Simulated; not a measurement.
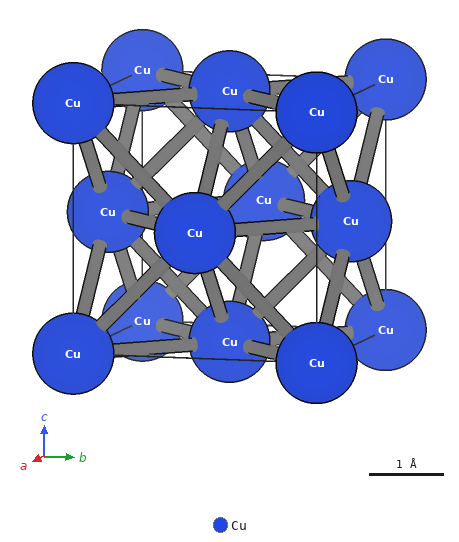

**Figure 1.** The structure as given in the input (ball-and-stick view of the cell 4 times as large as that of the calculation, set on its symmetry axes, seen slightly off an axis). Near neighbours in the crystal (not all of them lie inside the picture): Cu has 12 Cu at 2.44 Å.

# Single-point calculation, with input and output: Cu

- system: Cu (1 atom in the cell)
- method: DFT, PBEsol, plane waves, PAW, no spin polarisation

The structure derives from a Materials Project entry.

Input:
```yaml
crystal:
  lattice:
    - [0.0, 1.7268096295, 1.7268096295]
    - [1.7268096295, 0.0, 1.7268096295]
    - [1.7268096295, 1.7268096295, 0.0]
  atoms:
    - { symbol: Cu, position: [0.0, 0.0, 0.0] }
basis:
  ecutwfc: 420
kpoints:
  mp_grid: { grid: [20, 20, 20] }
hamiltonian:
  xc: pbesol
scf:
  occupations: { method: methfessel_paxton, width: 0.01 }
  n_extra_bands: 32
output:
  forces: true
  eigenvalues: true
  stress: true
```

Run on 1 thread of Arm Neoverse V1, 24 GiB of memory available, shared host.

Launch command:
```bash
dft run input.yaml --threads 1 --pin off --max-ram 2560MiB --backend cpu --events-out ev --progress --plain --runs-dir out
```

Output:
```
scf.n_extra_bands = 32 over 10 filled bands (N_el = 19.0): the run solves 42 bands
Engine: dft, aarch64-unknown-linux-gnu
Pseudopotentials: kind: paw
Pseudopotential: Cu, paw, valence charge 19, recommended cutoff 420 eV (normal), Cu.paw
Functional definition: PBEsol
  exchange = pbesol_x
  correlation = pbesol_c
Crystal: 1 atoms, lattice volume = 10.298 Å³
Basis set: ecut = 420 eV, 181 PW (Γ), exchange–correlation on 36×36×36 points (8 copies of the dense FFT grid, shifted against one another)
Bands: 42, of which v1, the nominal top of the filled ones, is band 10 counted from 1 (9 counted from 0)
Symmetry: 48 space group operations
Space group: Fm-3m (ITA 225), of the structure as read, at distance tolerance 2.2e-5 Å
k-points: 256 of 8000
Non-local potential: Cu, projectors of the file, l = 0: 3, l = 1: 2, l = 2: 3, l = 3: 1
PAW form: soft (Blöchl's): semilocal exchange-correlation on the pseudo side does not see the compensation charge
PAW frozen core: Cu, regenerated for the run's functional, and the local potential with it (the file was generated under x = pbe(κ = 0.804, μ = 0.2195149727645171), c = pbe(β = 0.06672455060314922))
PAW one-centre angular grid: Cu, 590 points (default); XC on 64 Gauss nodes
Initial density: superposition of atomic densities (neutral atoms: chi_scale 0, normalization atom), corrected by the library's trained network
Initial wavefunctions: pseudopotential atomic-orbital guess
Functional: x = pbesol(κ = 0.804, μ = 0.12345679012345678), c = pbesol(β = 0.046)
SCF iter   1: F=—  HF=-6588.721052 eV  |F-HF|=—  |Δ(HF+E_count)|=         —  Δρ=2.00e-2  dr2=2.03e-2  ethr=1.77e-3  ⟨swp⟩=6.2  Hψ=39420  notcnv=0  defer=5607
preconditioner: auto → none  [insulator: Δε(μ)=0.017 eV  Ē_g=68.424 eV  σ=0.010 eV  W_gap=0.55  n_scr=0 (ndim 8)  ℏωp=38.4 eV  f_vac=0.000  D(μ)=0.99/eV (n_scr^D=14)  ε∞_Penn≈1.3]
SCF iter   2: F=—  HF=-6588.715971 eV  |F-HF|=—  |Δ(HF+E_count)|=   5.08e-3  S|Δr|=    0.00e0  Δρ=8.14e-4  dr2=2.58e-5  ethr=1.07e-4  ⟨swp⟩=2.0  Hψ=14202  notcnv=0  defer=6838
SCF iter   3: F=—  HF=-6588.715972 eV  |F-HF|=—  |Δ(HF+E_count)|=   1.52e-6  S|Δr|=    0.00e0  Δρ=8.83e-4  dr2=2.66e-5  ethr=1.36e-7  ⟨swp⟩=2.0  Hψ=7717  notcnv=0  defer=6883
SCF iter   4: F=—  HF=-6588.715994 eV  |F-HF|=—  |Δ(HF+E_count)|=   2.17e-5  S|Δr|=    0.00e0  Δρ=1.18e-4  dr2=6.06e-7  ethr=1.36e-7  ⟨swp⟩=1.0  Hψ=3869  notcnv=0  defer=6883
SCF iter   5: F=-6588.715994 eV  HF=-6588.715994 eV  |F-HF|=1.21e-9  |Δ(HF+E_count)|=   2.26e-7  S|Δr|=    0.00e0  Δρ=6.50e-6  dr2=2.09e-9  ethr=5.26e-10  ⟨swp⟩=11.2  Hψ=66136  notcnv=0
SCF 1 converged in 5 iterations: F = -6588.715994 eV  dr2 = 2.09e-9
  greatest PAW one-centre occupation: 1.000 electrons in one spin orbital (limit 2), on the Cu atom at site 0 (counted from 0), in its partial waves of l = 0
SCF converged after 5 iterations
Stability not checked: this state was not tested for a lower state beside it, because cold or Methfessel-Paxton smearing, or corrected tetrahedra, fill the levels in a way that the test cannot read (fill_not_monotonic; see scf.lower_state_search)
Free energy (F): -6588.715994 eV
Harris-Foulkes:  -6588.715994 eV  (|F-HF|=1.21e-9)
Internal energy: -6588.716000 eV  (E = F + TS)
E sigma→0 (E₀):  -6588.715995 eV
Entropy (-TS):   0.000006 eV (0.006 meV/atom)
Fermi energy:    19.735082 eV
--- Per-component energies (eV) ---
  E_band       = -308.770745
  E_kinetic    = 302.157712
  E_local      = -3793.958304  (includes V_loc(G=0)·N_el)
  E_nonlocal   = 390.355497
  E_hartree    = 1678.201668
  E_xc         = -90.372183
  E_vxc        = -117.182668  (∫ρ·V_xc dr)
  E_paw        = -1624.816432  (= ΣΔE_a)
  E_vpaw       = -446.550255  (= ΣTr[D̂ρ^β])
  E_aug_tail   = 0.000244  (compensation charges beyond the density's cutoff)
  E_ewald      = -3450.490404
  E_core_change = 0.206202  (= ΣΔE_core)
  E_smearing   = 0.000006  (= −TS)
  E_closure    = 0.000000  (closes the sum)
  Σ components = -6588.715994   (vs F -6588.715994, Δ=0.00e0)
--- Forces (eV/Å), atoms counted from 1 ---
  atom   1  Cu    -0.00000000     0.00000000     0.00000000
  max |Σ_I F_I| component: 1.07e-31 eV/Å
--- Stress (GPa, compression-positive) ---
       20.014414       0.000000       0.000000
        0.000000      20.014414      -0.000000
        0.000000      -0.000000      20.014414
  P = ⅓ Tr σ = 20.0144 GPa (200.144 kbar)
--- Band table (eV; the first three rows and the last of 256) ---
  k-point 0: bands = ["-92.8639", "-50.2845", "-50.2845", "-50.2845", "9.1928", "16.2848", "16.2848", "16.2848", "17.3281", "17.3281", "43.4256", "46.9879", "46.9879", "46.9879", "49.6258", "49.6258", "49.6258", "53.3753", "59.1428", "59.1428", "59.1428", "61.5152", "61.5152", "79.7137", "96.7436", "96.7436", "96.7436", "104.7565", "104.7565", "108.9911", "108.9912", "108.9912", "112.1002", "112.1002", "112.1002", "124.9093", "130.7110", "130.7110", "130.7110", "131.4461", "135.7463", "135.7463"]
  k-point 1: bands = ["-92.8632", "-50.2891", "-50.2852", "-50.2852", "9.2937", "16.2595", "16.3065", "16.3065", "17.3190", "17.3190", "43.0387", "45.5819", "46.6801", "46.6801", "50.0628", "50.0628", "50.7769", "54.0093", "57.9424", "57.9424", "59.3789", "62.8757", "62.8757", "79.9519", "95.6397", "95.6398", "96.8200", "105.1172", "105.1172", "106.8075", "108.7815", "108.7815", "113.3610", "113.3610", "113.6099", "125.5935", "128.8410", "128.8411", "130.3707", "130.9270", "132.6925", "134.3621"]
  k-point 2: bands = ["-92.8614", "-50.3024", "-50.2871", "-50.2871", "9.5934", "16.1894", "16.3648", "16.3648", "17.2983", "17.2983", "41.2652", "44.5454", "46.0785", "46.0785", "51.0048", "51.0048", "51.3049", "56.2321", "56.2321", "56.2996", "60.0591", "65.1122", "65.1122", "80.6436", "93.0850", "93.0850", "97.0475", "103.3096", "105.7749", "105.7749", "108.6508", "108.6508", "115.0564", "116.2745", "116.2745", "125.0734", "125.0734", "127.1661", "128.9805", "129.3477", "130.7768", "131.5253"]
  k-point 255: bands = ["-92.8285", "-50.4072", "-50.4072", "-50.3555", "14.8551", "15.6239", "15.6239", "17.2639", "18.2164", "26.4564", "26.4564", "28.7448", "29.7847", "49.9626", "49.9626", "51.7636", "57.0512", "70.0579", "70.0579", "71.1898", "74.8094", "76.4956", "76.6909", "76.6909", "81.2544", "90.9795", "93.4003", "94.2644", "94.2644", "96.5272", "96.5272", "99.2062", "99.4220", "102.9873", "102.9873", "105.1400", "115.4967", "120.7125", "120.7125", "124.3605", "124.9634", "140.7371"]
```

Summary:

- outcome: converged
- space group (tolerance 0.01 Å): Fm-3m (225)
- electrons treated: 19
- free energy: −6588.7160 eV
- Fermi energy: 19.735 eV
- gap on the k-point mesh: none (metallic)
- pressure: 20.01 GPa
- largest force (length of the vector): under 0.001 eV/Å
- wall time: 5.1 s
- peak memory: 0.34 GiB

Settings chosen away from the usual ones: scf.occupations.method set to methfessel_paxton (from gaussian); scf.occupations.width set to 0.01 (from 0.1); scf.n_extra_bands set to 32. The cell is under a pressure of 20 GPa at this level, so it is not at its equilibrium volume.
